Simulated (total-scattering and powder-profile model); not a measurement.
# Peak widths in the powder pattern of Ba₃V₂O₈: size and strain

Ba₃V₂O₈, trigonal, space group R3̄m (No. 166); a = 5.762 Å and c = 21.287 Å. The lines were simulated for Cu Kα₁ and Kα₂ radiation with everything equal but the crystallites: large ones, ones of 100 nm and 8 nm, and ones with a microstrain of 0.2 %. The left panel shows the shape that the simulation gives one line, without its neighbours; the right one shows the widths of all lines. All widths are those of the Kα₁ line alone; the Kα₂ line beside it widens the peak that is measured.

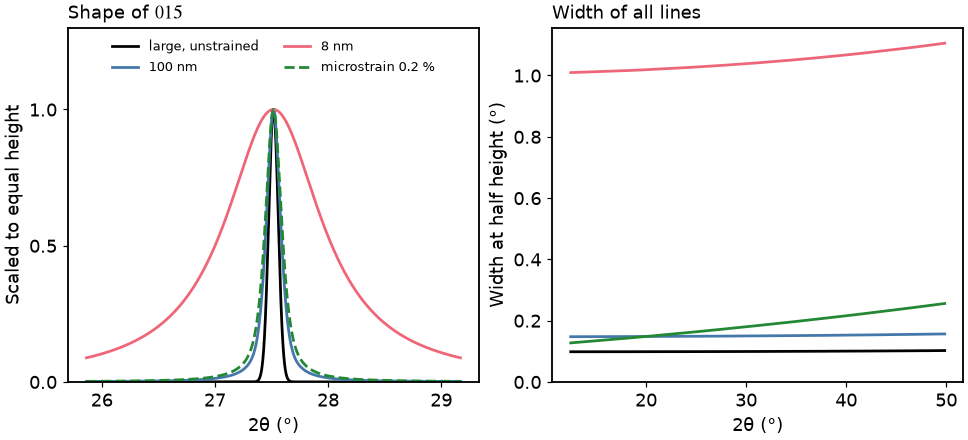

(015) at 27.5° is 0.099° wide for large, unstrained crystallites, which is the instrument's share, and 1.033° for crystallites of 8 nm. Scherrer's formula D = 0.9λ/(β cos θ), with the difference of 0.934° as β, gives 8.8 nm against the 8 nm put in; the two widths don't simply add, since the instrument's part is Gaussian and that of the size Lorentzian. Microstrain, a spread of the lattice constants, broadens lines by 4ε tan θ and so acts most at high angles (0.127° to 0.256° wide over this range at 0.2 %), while the size broadens them by 1/cos θ, nearly evenly at low angles. That difference tells the two apart.
